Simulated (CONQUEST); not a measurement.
# A series of single points on BaTiO₃

System: BaTiO₃ (P4mm, 5 atoms in the cell).
Method: Kohn-Sham DFT of a periodic cell, PBEsol, PseudoDojo NC PBEsol, no spin polarisation (CONQUEST 1.3).

The 7 runs differ only in the geometry, by an even scaling of the cell at fixed fractional positions. The structure derives from an entry of the Crystallography Open Database.

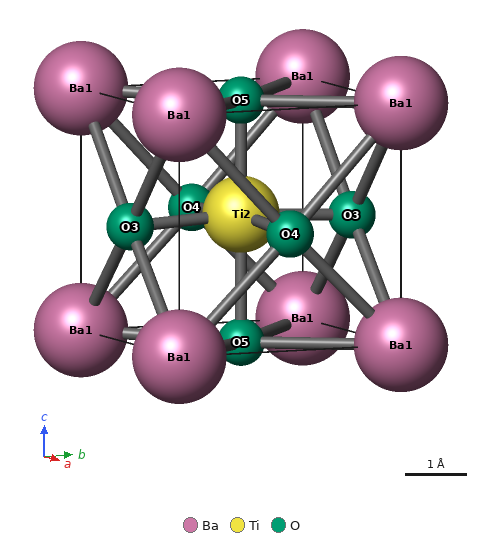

Figure 1. The structure of run 4 (ball-and-stick view of the cell of the calculation, seen slightly off an axis; atoms are numbered from 1 in the order of the input).

### Input of run 4
```
IO.Title BaTiO3
IO.Coordinates coords.dat
IO.FractionalAtomicCoords T
IO.Iprint 2
IO.Iprint_init 1
General.NumberOfSpecies 3
General.PseudopotentialType hamann
AtomMove.TypeOfRun static
AtomMove.FullStress T
Grid.PointsAlongX 48
Grid.PointsAlongY 48
Grid.PointsAlongZ 48
DM.SolutionMethod diagon
Diag.MPMesh T
Diag.GammaCentred T
Diag.MPMeshX 7
Diag.MPMeshY 7
Diag.MPMeshZ 7
Diag.kT 0.00183747
minE.SCTolerance 1e-6
SC.MaxIters 100
IO.AtomChargeOutput T
%block ChemicalSpeciesLabel
1 137.330 Ba
2 47.880 Ti
3 16.000 O
%endblock
```

Command:
```bash
OMP_NUM_THREADS=1 Conquest
```

Lattice vectors (Å) and fractional positions of run 4:
```
   3.999800    0.000000    0.000000
   0.000000    3.999800    0.000000
   0.000000    0.000000    4.018000
Ba  0.000000  0.000000  0.000000
Ti  0.500000  0.500000  0.510000
O   0.500000  0.000000  0.483000
O   0.000000  0.500000  0.483000
O   0.500000  0.500000  0.981000
```

Run 3 has the same physical settings and fractional positions; its lattice vectors (Å) are:
```
   3.972955    0.000000    0.000000
   0.000000    3.972955    0.000000
   0.000000    0.000000    3.991033
```

### Results, with one run withheld

| run | volume per atom (Å³) | free energy per atom, from the lowest run given (meV) | pressure (GPa) | gap on the mesh (eV) |
| --- | --- | --- | --- | --- |
| 1 | 12.085 | 19.73 | 10.81 | 1.86 |
| 2 | 12.342 | 6.52 | 5.73 | 1.82 |
| 3 | 12.599 | ? | ? | ? |
| 4 | 12.856 | 0.00 | −1.38 | 1.74 |
| 5 | 13.113 | 5.36 | −5.22 | 1.70 |
| 6 | 13.371 | 16.52 | −8.45 | 1.66 |
| 7 | 13.628 | 32.00 | −10.59 | 1.62 |

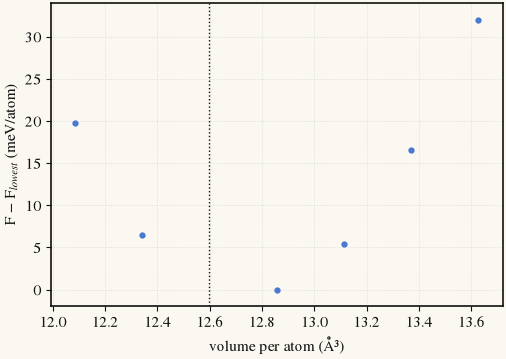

Figure 2. Free energy per atom of the runs given; the dotted line marks run 3.

What should run 3 give?

A cubic polynomial in V^(−2/3) (the Birch–Murnaghan form), fitted to the 6 runs given, misses them by at most 0.15 meV per atom. With x = V^(−2/3) − 0.18199 Å⁻², it reads F = 0.23437 − 1374.2 x + 4.9384e+05 x² − 9.3938e+05 x³ (meV per atom). At run 3 it gives 0.11 meV per atom, and the run itself gives 0.59. The slope of the fit gives a pressure −dF/dV of 1.99 GPa there, and the run prints 1.95 GPa. The fit has its minimum at 12.733 Å³ per atom, where V d²F/dV² gives 184 GPa. Cell shape and fractional positions are held, so this is the stiffness under even scaling; the relaxed bulk modulus wasn't computed. The gap on the mesh goes, without turning, from 1.86 eV in run 1 to 1.62 eV in run 7; run 3 has 1.78 eV. These are gaps of this functional on this mesh, which can miss the band edges; they aren't the measured gap.

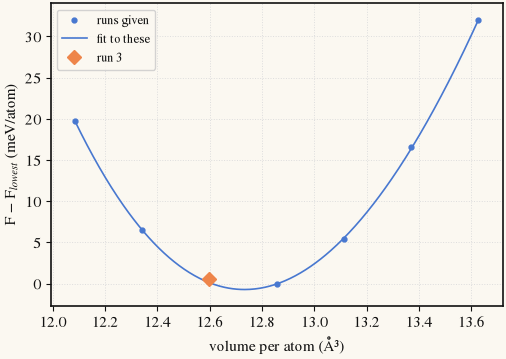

Figure 3. The fit and the withheld run.

### Some lines of the output (run 3)
```
[...]
      Using Fermi-Dirac smearing
          DFT Total Energy                 :      -136.708909644799689 Ha
          Free Energy (E-TS)               :      -137.392258562053570 Ha
          DFT Total Energy                 :      -135.057265331796572 Ha
          DFT Total Energy                 :      -137.068663216538283 Ha
          DFT Total Energy                 :      -137.124886622894223 Ha
          DFT Total Energy                 :      -137.153496110250160 Ha
          DFT Total Energy                 :      -137.155868346244461 Ha
          DFT Total Energy                 :      -137.156595240784583 Ha
          DFT Total Energy                 :      -137.156819269036532 Ha
          DFT Total Energy                 :      -137.156836816842429 Ha
          DFT Total Energy                 :      -137.156836984100295 Ha
      |* DFT total energy        =      -137.156836984100295 Ha
    force: Average pressure:      1.95285800 GPa
```

Notes: With a small basis of atomic orbitals these values can differ much from converged plane-wave results.

Timing: 7 timed runs behind this (PBEsol equation of state) took 4.7 to 6 min of wall time each (median 5.2 min), on one thread of Intel Xeon Platinum 8488C (Sapphire Rapids). The hosts were shared with other jobs, which can slow a run.
